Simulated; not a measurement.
# Run report: GdCoSi, single-point calculation

GdCoSi (6 atoms in the cell), computed with DFT PBEsol, scalar-relativistic, plane waves, PAW, spin-polarised.

The structure derives from a Materials Project entry. Figures and captions count atoms from 1; the log counts them from 0 in places.

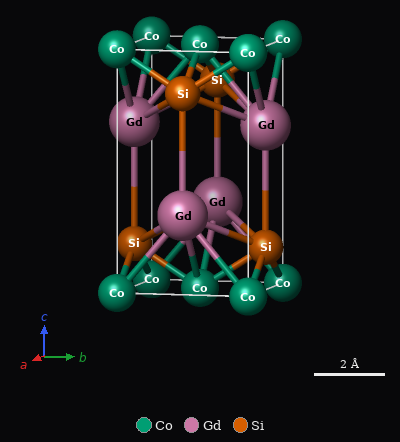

The input geometry (ball-and-stick view of the cell of the calculation, seen slightly off an axis). An atom can appear more than once, as a periodic image.

The input
```yaml
crystal:
  lattice:
    - [3.90149128, 0.0, 0.0]
    - [0.0, 3.90149128, 0.0]
    - [0.0, 0.0, 7.04483634]
  atoms:
    - { symbol: Co, position: [0.0, 0.0, 0.0], spin: 1.5 }
    - { symbol: Co, position: [0.5, 0.5, 0.0], spin: 1.5 }
    - { symbol: Gd, position: [0.0, 0.5, 0.32519204], spin: 7.0 }
    - { symbol: Gd, position: [0.5, 0.0, 0.67480796], spin: 7.0 }
    - { symbol: Si, position: [0.0, 0.5, 0.8252829] }
    - { symbol: Si, position: [0.5, 0.0, 0.1747171] }
basis:
  ecutwfc: 420
kpoints:
  mp_grid: { grid: [6, 6, 4] }
hamiltonian:
  xc: pbesol
scf:
  occupations: { method: gaussian, width: 0.1 }
  lower_state_search: "off"
output:
  forces: true
  stress: true
  eigenvalues: true
  populations: true
  hubbard: { sites: [{ species: Gd, l: f }] }
magnetization:
  spin_polarized: true
```

Command:
```bash
dft run input.yaml --threads 8 --pin off --max-ram 14336MiB --backend cpu --events-out ev --progress --plain --runs-dir out
```

Log
```
Gd: projections on atomic orbitals take those of the free atom [Kr 4d10] 4f7 5s2 5p6 5d1 6s2, of charge +0.00 (hamiltonian.pseudopotentials.projection_atoms); the dataset's partial waves leave at most 2.5e-4 of an orbital's norm unspanned inside its sphere
Engine: dft, x86_64-unknown-linux-gnu
Pseudopotentials: kind: paw
Pseudopotential: Co, paw, valence charge 17, recommended cutoff 420 eV (normal), Co.paw
Pseudopotential: Gd, paw, valence charge 18, recommended cutoff 420 eV (normal), Gd.paw
Pseudopotential: Si, paw, valence charge 4, recommended cutoff 420 eV (normal), Si.paw
Functional definition: PBEsol
  exchange = pbesol_x
  correlation = pbesol_c
Crystal: 6 atoms, lattice volume = 107.234 Å³
Basis set: ecut = 420 eV, 2127 PW (Γ), exchange–correlation on 54×54×96 points (8 copies of the dense FFT grid, shifted against one another)
Bands: 57, of which v1, the nominal top of the filled ones, is band 39 counted from 1 (38 counted from 0)
Symmetry: 16 space group operations
Space group: P4/nmm (ITA 129), of the structure as read, at distance tolerance 4.8e-5 Å
Magnetic group: BNS 129.411 (UNI 1071), of the structure as read, at distance tolerance 4.8e-5 Å
k-points: 30 of 144
Non-local potential: Co, projectors of the file, l = 0: 3, l = 1: 2, l = 2: 3, l = 3: 1
Non-local potential: Gd, projectors of the file, l = 0: 3, l = 1: 2, l = 2: 2, l = 3: 3
Non-local potential: Si, projectors of the file, l = 0: 2, l = 1: 2, l = 2: 2
PAW form: soft (Blöchl's): semilocal exchange-correlation on the pseudo side does not see the compensation charge
PAW frozen core: Co, regenerated for the run's functional, and the local potential with it (the file was generated under x = pbe(κ = 0.804, μ = 0.2195149727645171), c = pbe(β = 0.06672455060314922))
PAW frozen core: Gd, regenerated for the run's functional, and the local potential with it (the file was generated under x = pbe(κ = 0.804, μ = 0.2195149727645171), c = pbe(β = 0.06672455060314922))
PAW frozen core: Si, regenerated for the run's functional, and the local potential with it (the file was generated under x = pbe(κ = 0.804, μ = 0.2195149727645171), c = pbe(β = 0.06672455060314922))
PAW one-centre angular grid: Co, 590 points (default); XC on 64 Gauss nodes
PAW one-centre angular grid: Gd, 590 points (default); XC on 64 Gauss nodes
PAW one-centre angular grid: Si, 110 points (default); XC on 64 Gauss nodes
Initial density: superposition of atomic densities (chi_scale 0.1, normalization cell, long waves kept (reshape's long-wave potential 0.10 eV rms))
Starting moments: Σ|m| = 17 μB on 4 of 6 sites
Initial wavefunctions: pseudopotential atomic-orbital guess
Functional: x = pbesol(κ = 0.804, μ = 0.12345679012345678), c = pbesol(β = 0.046)
SCF iter   1: F=—  HF=-29886.401931 eV  |F-HF|=—  |Δ(HF+E_count)|=         —  Δρ=2.32e-1 (↑2.32e-1 ↓2.25e-1)  dr2=5.19e1  dr2_m=3.76e1  M=16.679 μB ∫|m|=16.976 μB  β_m=0.30  ethr=3.10e-3  ⟨swp⟩=6.2  Hψ=13203  notcnv=0  defer=5
preconditioner: auto → Kerker (q_TF=auto, 2.587 Å⁻¹)  [metal: Δε(μ)=0.009 eV  Ē_g=8.765 eV  σ=0.100 eV  W_gap=0.05  n_scr=36 (ndim 8)  ℏωp=27.3 eV  f_vac=0.000  D(μ)=8.40/eV (n_scr^D=108)]
spin=Collinear: Kerker preconditioning applied to the charge; magnetization (m = ρ↑ − ρ↓) channel mixes plain (no charge-response kernel on spin).
SCF iter   2: F=—  HF=-29890.197683 eV  |F-HF|=—  |Δ(HF+E_count)|=    3.80e0  Δρ=2.44e-1 (↑1.46e-1 ↓2.44e-1)  dr2=5.87e1  dr2_m=2.56e1  M=15.422 μB ∫|m|=15.521 μB  β_m=0.30  ethr=3.10e-3  ⟨swp⟩=3.5  Hψ=8864  notcnv=0  defer=286
SCF iter   3: F=—  HF=-29887.957753 eV  |F-HF|=—  |Δ(HF+E_count)|=    2.24e0  Δρ=1.25e-1 (↑9.90e-2 ↓1.25e-1)  dr2=2.44e0  dr2_m=1.22e1  M=15.718 μB ∫|m|=15.945 μB  β_m=0.30  ethr=3.10e-3  ⟨swp⟩=2.9  Hψ=7589  notcnv=0  defer=331
SCF iter   4: F=—  HF=-29888.702089 eV  |F-HF|=—  |Δ(HF+E_count)|=   7.44e-1  Δρ=8.96e-2 (↑8.96e-2 ↓7.10e-2)  dr2=9.53e-1  dr2_m=6.12e0  M=15.320 μB ∫|m|=15.587 μB  β_m=0.30  ethr=3.10e-3  ⟨swp⟩=2.8  Hψ=5866  notcnv=0  defer=306
SCF iter   5: F=—  HF=-29889.131170 eV  |F-HF|=—  |Δ(HF+E_count)|=   4.29e-1  Δρ=7.38e-2 (↑5.20e-2 ↓7.38e-2)  dr2=2.02e0  dr2_m=3.70e0  M=15.460 μB ∫|m|=15.673 μB  β_m=0.30  ethr=1.22e-3  ⟨swp⟩=2.9  Hψ=5847  notcnv=0  defer=307
SCF iter   6: F=—  HF=-29889.258941 eV  |F-HF|=—  |Δ(HF+E_count)|=   1.28e-1  Δρ=4.91e-2 (↑4.32e-2 ↓4.91e-2)  dr2=1.13e-1  dr2_m=2.08e0  M=15.382 μB ∫|m|=15.602 μB  β_m=0.30  ethr=1.22e-3  ⟨swp⟩=2.3  Hψ=4500  notcnv=0  defer=302
SCF iter   7: F=—  HF=-29889.378479 eV  |F-HF|=—  |Δ(HF+E_count)|=   1.20e-1  Δρ=3.59e-2 (↑3.59e-2 ↓3.32e-2)  dr2=1.39e-2  dr2_m=1.17e0  M=15.164 μB ∫|m|=15.395 μB  β_m=0.30  ethr=1.45e-4  ⟨swp⟩=2.1  Hψ=5430  notcnv=0  defer=302
SCF iter   8: F=—  HF=-29889.487376 eV  |F-HF|=—  |Δ(HF+E_count)|=   1.09e-1  Δρ=3.61e-2 (↑3.61e-2 ↓1.85e-2)  dr2=5.88e-1  dr2_m=7.05e-1  M=14.944 μB ∫|m|=15.184 μB  β_m=0.30  ethr=1.78e-5  ⟨swp⟩=2.0  Hψ=5789  notcnv=0  defer=302
Mixer restart at iter 8: flushing history
spin-set hold released at iteration 8 (site moments contracting): the magnetisation degrees of freedom join the quasi-Newton model from the next iteration; the mixer history was flushed
SCF iter   9: F=—  HF=-29889.536865 eV  |F-HF|=—  |Δ(HF+E_count)|=   4.95e-2  Δρ=2.82e-2 (↑1.59e-2 ↓2.82e-2)  dr2=4.74e-1  dr2_m=3.82e-1  M=15.049 μB ∫|m|=15.243 μB  β_m=0.43  ethr=1.78e-5  ⟨swp⟩=2.2  Hψ=6646  notcnv=0  defer=302
SCF iter  10: F=—  HF=-29889.668978 eV  |F-HF|=—  |Δ(HF+E_count)|=   1.32e-1  Δρ=4.00e-2 (↑4.00e-2 ↓1.24e-2)  dr2=2.59e0  dr2_m=2.54e-1  M=14.795 μB ∫|m|=15.011 μB  β_m=0.15  ethr=1.78e-5  ⟨swp⟩=3.2  Hψ=7465  notcnv=0  defer=302  recentre
SCF iter  11: F=—  HF=-29889.540560 eV  |F-HF|=—  |Δ(HF+E_count)|=   1.28e-1  Δρ=1.56e-2 (↑1.56e-2 ↓1.48e-2)  dr2=1.13e-2  dr2_m=2.26e-1  M=14.870 μB ∫|m|=15.068 μB  β_m=0.33  ethr=1.78e-5  ⟨swp⟩=2.7  Hψ=6823  notcnv=0  defer=314
SCF iter  12: F=—  HF=-29889.579453 eV  |F-HF|=—  |Δ(HF+E_count)|=   3.89e-2  Δρ=6.51e-3 (↑4.08e-3 ↓6.51e-3)  dr2=6.08e-3  dr2_m=2.70e-2  M=14.688 μB ∫|m|=14.871 μB  β_m=0.63  ethr=1.44e-5  ⟨swp⟩=2.0  Hψ=6335  notcnv=0  defer=314
SCF iter  13: F=—  HF=-29889.587363 eV  |F-HF|=—  |Δ(HF+E_count)|=   7.91e-3  Δρ=4.19e-3 (↑4.19e-3 ↓2.27e-3)  dr2=7.83e-3  dr2_m=8.65e-3  M=14.653 μB ∫|m|=14.886 μB  β_m=0.67  ethr=7.80e-6  ⟨swp⟩=2.0  Hψ=5378  notcnv=0  defer=314
SCF iter  14: F=—  HF=-29889.588038 eV  |F-HF|=—  |Δ(HF+E_count)|=   6.74e-4  Δρ=2.63e-3 (↑1.30e-3 ↓2.63e-3)  dr2=1.32e-2  dr2_m=7.33e-4  M=14.603 μB ∫|m|=14.982 μB  β_m=0.64  ethr=7.80e-6  ⟨swp⟩=2.0  Hψ=5268  notcnv=0  defer=314
SCF iter  15: F=—  HF=-29889.587793 eV  |F-HF|=—  |Δ(HF+E_count)|=   2.44e-4  Δρ=8.30e-4 (↑8.30e-4 ↓3.69e-4)  dr2=1.54e-3  dr2_m=7.12e-5  M=14.621 μB ∫|m|=14.952 μB  β_m=0.82  ethr=7.80e-6  ⟨swp⟩=1.4  Hψ=3601  notcnv=0  defer=310
SCF iter  16: F=—  HF=-29889.587769 eV  |F-HF|=—  |Δ(HF+E_count)|=   2.41e-5  Δρ=3.77e-4 (↑3.77e-4 ↓1.24e-4)  dr2=3.13e-4  dr2_m=2.14e-5  M=14.624 μB ∫|m|=14.960 μB  β_m=0.65  ethr=1.97e-6  ⟨swp⟩=1.1  Hψ=3159  notcnv=0  defer=308
SCF iter  17: F=—  HF=-29889.587762 eV  |F-HF|=—  |Δ(HF+E_count)|=   6.94e-6  Δρ=1.34e-4 (↑1.34e-4 ↓3.66e-5)  dr2=2.85e-5  dr2_m=6.33e-6  M=14.625 μB ∫|m|=14.964 μB  β_m=0.69  ethr=4.01e-7  ⟨swp⟩=1.2  Hψ=3145  notcnv=0  defer=308
SCF iter  18: F=—  HF=-29889.587761 eV  |F-HF|=—  |Δ(HF+E_count)|=   1.66e-6  Δρ=7.04e-5 (↑7.04e-5 ↓2.94e-5)  dr2=1.29e-5  dr2_m=4.86e-7  M=14.625 μB ∫|m|=14.968 μB  β_m=0.66  ethr=3.66e-8  ⟨swp⟩=1.8  Hψ=3487  notcnv=0  defer=308
SCF iter  19: F=—  HF=-29889.587760 eV  |F-HF|=—  |Δ(HF+E_count)|=   2.08e-7  Δρ=8.41e-6 (↑8.04e-6 ↓8.41e-6)  dr2=2.50e-7  dr2_m=1.01e-8  M=14.626 μB ∫|m|=14.970 μB  β_m=0.83  ethr=1.66e-8  ⟨swp⟩=1.5  Hψ=3392  notcnv=0  defer=308
SCF iter  20: F=-29889.587760 eV  HF=-29889.587760 eV  |F-HF|=5.14e-9  |Δ(HF+E_count)|=   8.27e-9  Δρ=1.84e-6 (↑1.84e-6 ↓1.34e-6)  dr2=1.10e-8  dr2_m=1.24e-9  M=14.626 μB ∫|m|=14.970 μB  ethr=1.28e-10  ⟨swp⟩=11.9  Hψ=15245  notcnv=0
SCF 1 converged in 20 iterations: F = -29889.587760 eV  dr2 = 1.10e-8
  greatest PAW one-centre occupation: 1.000 electrons in one spin orbital (limit 2), on the Co atom at site 1 (counted from 0), in its partial waves of l = 1
```

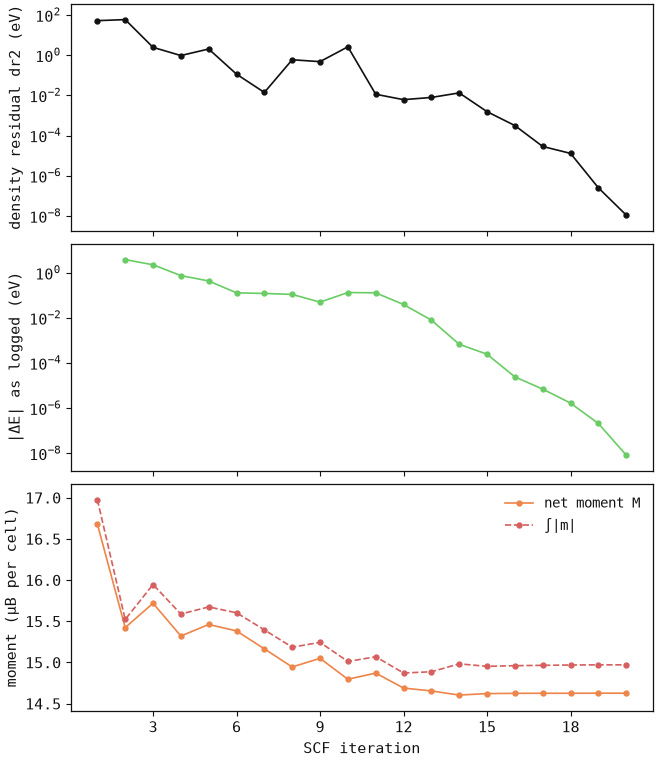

Convergence of the self-consistent field: density residual dr2, size of the energy change and magnetic moment against the SCF iteration. The residual falls unevenly and jumps up by a factor of two or more 3 times on the way down. The net moment goes from 16.7 to 14.6 μB per cell.

```
SCF converged after 20 iterations
Magnetization: 14.6261 μB (46.3131 up, 31.6869 down)
Absolute magnetization: 14.9711 μB (∫|ρ↑−ρ↓|, with the PAW one-centre terms)
Spin contamination: 0.1009 ħ² per cell (⟨S²⟩ above its minimum at these occupations)
Per-site moments (μB) at R_I (Å): [(-0.0660693750143402, 0.9514729491846896), (-0.06606937501433983, 0.9514729491846896), (7.0506771346131, 1.219115003013866), (7.050677134613103, 1.219115003013866), (-0.011944144786498483, 0.9514729491846896), (-0.011944144786496939, 0.9514729491846898)]
Free energy (F): -29889.587760 eV
Harris-Foulkes:  -29889.587760 eV  (|F-HF|=5.14e-9)
Internal energy: -29889.563507 eV  (E = F + TS)
E sigma→0 (E₀):  -29889.575634 eV
Entropy (-TS):   -0.024253 eV (-4.042 meV/atom)
Fermi energy:    13.849679 eV
--- Per-component energies (eV) ---
  E_band       = -572.467353
  E_kinetic    = 1808.363453
  E_local      = -12725.340980  (includes V_loc(G=0)·N_el)
  E_nonlocal   = 1543.682911
  E_hartree    = 5503.759296
  E_xc         = -893.969229
  E_vxc        = -1015.139885  (∫ρ·V_xc dr)
  E_paw        = -16656.601067  (= ΣΔE_a)
  E_vpaw       = -1191.556528  (= ΣTr[D̂ρ^β])
  E_aug_tail   = 0.000126  (compensation charges beyond the density's cutoff)
  E_ewald      = -8471.220319
  E_core_change = 1.762301  (= ΣΔE_core)
  E_smearing   = -0.024253  (= −TS)
  E_closure    = 0.000000  (closes the sum)
  Σ components = -29889.587760   (vs F -29889.587760, Δ=0.00e0)
--- Forces (eV/Å), atoms counted from 1 ---
  atom   1  Co     0.00000000     0.00000000     0.00000000
  atom   2  Co     0.00000000     0.00000000    -0.00000000
  atom   3  Gd     0.00000000     0.00000000    -0.36630197
  atom   4  Gd     0.00000000     0.00000000     0.36630197
  atom   5  Si     0.00000000     0.00000000    -0.13836952
  atom   6  Si     0.00000000     0.00000000     0.13836952
  max |Σ_I F_I| component: 0.00e0 eV/Å
--- Stress (GPa, compression-positive) ---
       -4.203225       0.000000       0.000000
        0.000000      -4.203225       0.000000
        0.000000       0.000000      -4.122387
  P = ⅓ Tr σ = -4.1763 GPa (-41.763 kbar)
--- Band table (eV; the first three rows and the last of 60) ---
  k-point 0 ↑: bands = ["-80.6811", "-80.6715", "-44.1932", "-44.1932", "-44.1384", "-44.1384", "-44.0069", "-43.9953", "-30.8488", "-30.8172", "-8.4421", "-8.2787", "-8.2787", "-8.1984", "-8.1555", "-8.1555", "3.7270", "5.9464", "8.9343", "9.5276", "9.5505", "9.5519", "9.5519", "9.5638", "9.5639", "9.5639", "9.6032", "9.6032", "9.6085", "9.6147", "9.6147", "9.6173", "9.6271", "10.0811", "10.7353", "10.7353", "11.0052", "11.4847", "11.9204", "11.9204", "12.6085", "13.0915", "13.1057", "13.1057", "13.6369", "13.6761", "13.9573", "14.1220", "15.5431", "16.5668", "16.5668", "16.5970", "16.8918", "16.8918", "17.3279", "18.6715", "19.0867"]
  k-point 1 ↑: bands = ["-80.6811", "-80.6715", "-44.1932", "-44.1932", "-44.1384", "-44.1384", "-44.0069", "-43.9953", "-30.8485", "-30.8175", "-8.4326", "-8.2787", "-8.2787", "-8.2093", "-8.1554", "-8.1554", "3.8326", "5.8054", "8.9889", "9.5085", "9.5352", "9.5504", "9.5504", "9.5579", "9.5579", "9.5583", "9.5940", "9.5983", "9.6104", "9.6104", "9.6170", "9.6170", "9.6175", "9.9039", "10.7329", "10.7329", "11.0098", "11.6351", "11.9085", "11.9085", "12.7890", "13.0511", "13.1458", "13.1458", "13.2373", "13.5511", "13.6761", "14.7637", "16.1240", "16.2461", "16.2461", "16.5089", "17.1286", "17.1286", "17.4287", "18.9696", "19.1986"]
  k-point 2 ↑: bands = ["-80.6810", "-80.6715", "-44.1932", "-44.1932", "-44.1384", "-44.1384", "-44.0069", "-43.9953", "-30.8483", "-30.8177", "-8.4221", "-8.2788", "-8.2788", "-8.2213", "-8.1554", "-8.1554", "3.9563", "5.6415", "9.2502", "9.2639", "9.5494", "9.5498", "9.5498", "9.5525", "9.5525", "9.5699", "9.5732", "9.6025", "9.6042", "9.6158", "9.6158", "9.6196", "9.6196", "9.6998", "10.7305", "10.7305", "11.0143", "11.8715", "11.8966", "11.8966", "12.6800", "12.8866", "13.1206", "13.1884", "13.1884", "13.6183", "13.6761", "15.0428", "16.0265", "16.0265", "16.4366", "16.6735", "17.3047", "17.3047", "17.5137", "19.5717", "19.7891"]
  k-point 29 ↓: bands = ["-80.7534", "-80.7534", "-44.2687", "-44.2687", "-44.2026", "-44.2026", "-44.0891", "-44.0891", "-27.7151", "-27.7151", "-6.2610", "-6.2610", "-6.0491", "-6.0491", "-5.9801", "-5.9801", "6.2212", "6.2212", "8.8734", "8.8734", "11.1239", "11.1239", "11.6006", "11.6006", "11.8300", "11.8300", "12.0864", "12.0864", "12.7522", "12.7522", "12.8591", "12.8591", "14.0990", "14.0990", "14.6469", "14.6469", "14.6909", "14.6909", "14.7576", "14.7576", "14.7618", "14.7618", "14.8069", "14.8069", "14.8296", "14.8296", "14.8561", "14.8561", "15.1037", "15.1037", "19.4598", "19.4598", "20.0103", "20.0103", "20.0821", "20.0821", "20.1107"]
--- Löwdin populations: 6 sites ---
  site symbol       q [e]    m [muB]
     0     Co     16.5388    -0.0667
     1     Co     16.5388    -0.0667
     2     Gd     17.8831     7.3650
     3     Gd     17.8831     7.3650
     4     Si      4.3034    -0.0057
     5     Si      4.3034    -0.0057
  spilling = 0.007044 (of n_electrons = 78.000000)
--- Occupation matrices: 2 shells (Löwdin-built; ε = 2.00e-2, provisional) ---
  Gd2 f_4F: site group C4v (4mm)
  Gd2 f_4F up     Tr n = 6.9916  λ = 0.998 0.998 0.999 0.999 0.999 0.999 0.999  [7× z3 0.14 E(0.57)]
  Gd2 f_4F dn     Tr n = 0.1093  λ = 0.008 0.010 0.010 0.015 0.018 0.024 0.024  [7× z3 0.14 E(0.57)]
  Gd3 f_4F: site group C4v (4mm)
  Gd3 f_4F up     Tr n = 6.9916  λ = 0.998 0.998 0.999 0.999 0.999 0.999 0.999  [7× z3 0.14 E(0.57)]
  Gd3 f_4F dn     Tr n = 0.1093  λ = 0.008 0.010 0.010 0.015 0.018 0.024 0.024  [7× z3 0.14 E(0.57)]
  Tr n, λ and their labels are of the run-group-symmetrised matrices; stabiliser: 16 of 32 elements of G0×{1,Θ} (closed), max defect 2.7e-15 at τ = 4.2e-3
```

File populations.tsv
```
# site	symbol	l	j	q_up	q_dn
# orbitals = lowdin
# n_electrons = 78.000000
# spilling = 0.007044
# projection_atom_Gd: [Kr 4d10] 4f7 5s2 5p6 5d1 6s2
0	Co	0_3S	-	0.984904	0.984672
0	Co	0_4S	-	0.272863	0.276767
0	Co	1_3P	-	2.996171	2.995891
0	Co	2_3D	-	3.982097	4.045449
1	Co	0_3S	-	0.984904	0.984672
1	Co	0_4S	-	0.272863	0.276767
1	Co	1_3P	-	2.996171	2.995891
1	Co	2_3D	-	3.982097	4.045449
2	Gd	0_5S	-	0.981524	0.983962
2	Gd	0_6S	-	0.289197	0.235759
2	Gd	1_5P	-	2.988988	2.974970
2	Gd	2_5D	-	1.372791	0.954984
2	Gd	3_4F	-	6.991565	0.109346
3	Gd	0_5S	-	0.981524	0.983962
3	Gd	0_6S	-	0.289197	0.235759
3	Gd	1_5P	-	2.988988	2.974970
3	Gd	2_5D	-	1.372791	0.954984
3	Gd	3_4F	-	6.991565	0.109346
4	Si	0_3S	-	0.641183	0.647679
4	Si	1_3P	-	1.507656	1.506860
5	Si	0_3S	-	0.641183	0.647679
5	Si	1_3P	-	1.507656	1.506860
```

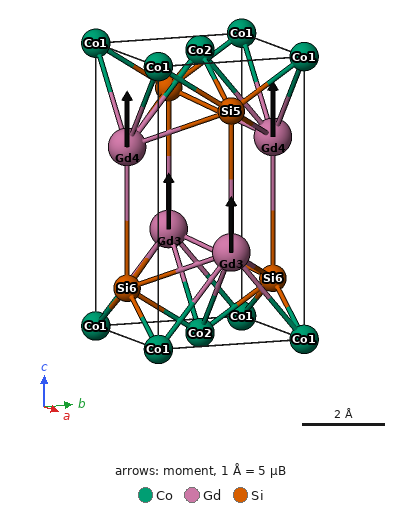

Magnetic moments of the sites as black arrows (ball-and-stick view of the cell of the calculation, seen slightly off an axis; atoms are numbered from 1 in the order of the input); small moments hardly show. The run is collinear, so the axis drawn is arbitrary. Site moments: Gd3, Gd4 (7.05 μB); Co1, Co2 (−0.07 μB). They are counted near the atoms and needn't add up to the moment of the cell.

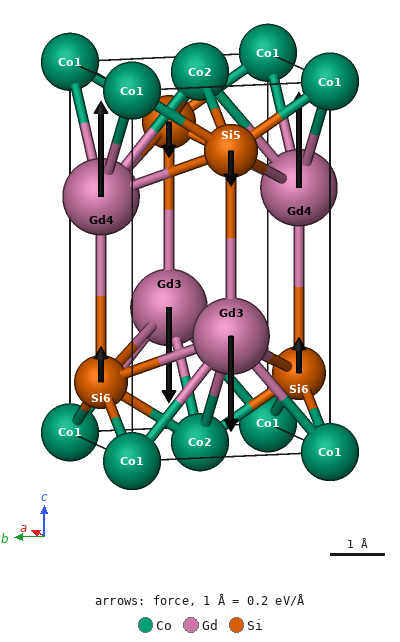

Forces on the atoms as black arrows (ball-and-stick view of the cell of the calculation, seen at an oblique angle; atoms are numbered from 1 in the order of the input). The largest act on Gd3, Gd4 (0.37 eV/Å); Si5, Si6 (0.14 eV/Å). The geometry is not a stationary point of this energy.

Results in brief

- outcome: converged
- space group (tolerance 0.01 Å): P4/nmm (129)
- electrons treated: 78
- free energy: −29889.5878 eV
- Fermi energy: 13.850 eV
- gap on the k-point mesh: none (metallic)
- net moment of the cell: 14.63 μB
- integrated absolute moment: 14.97 μB
- pressure: −4.18 GPa
- largest force (length of the vector): 0.366 eV/Å
- hardware: 8 threads of Intel Xeon (Granite Rapids), 32 GiB of memory available, shared host
- wall time: 3.6 s (CPU time 24 s)
- peak memory: 0.87 GiB

Remarks

The electronic state found may not be the lowest one.
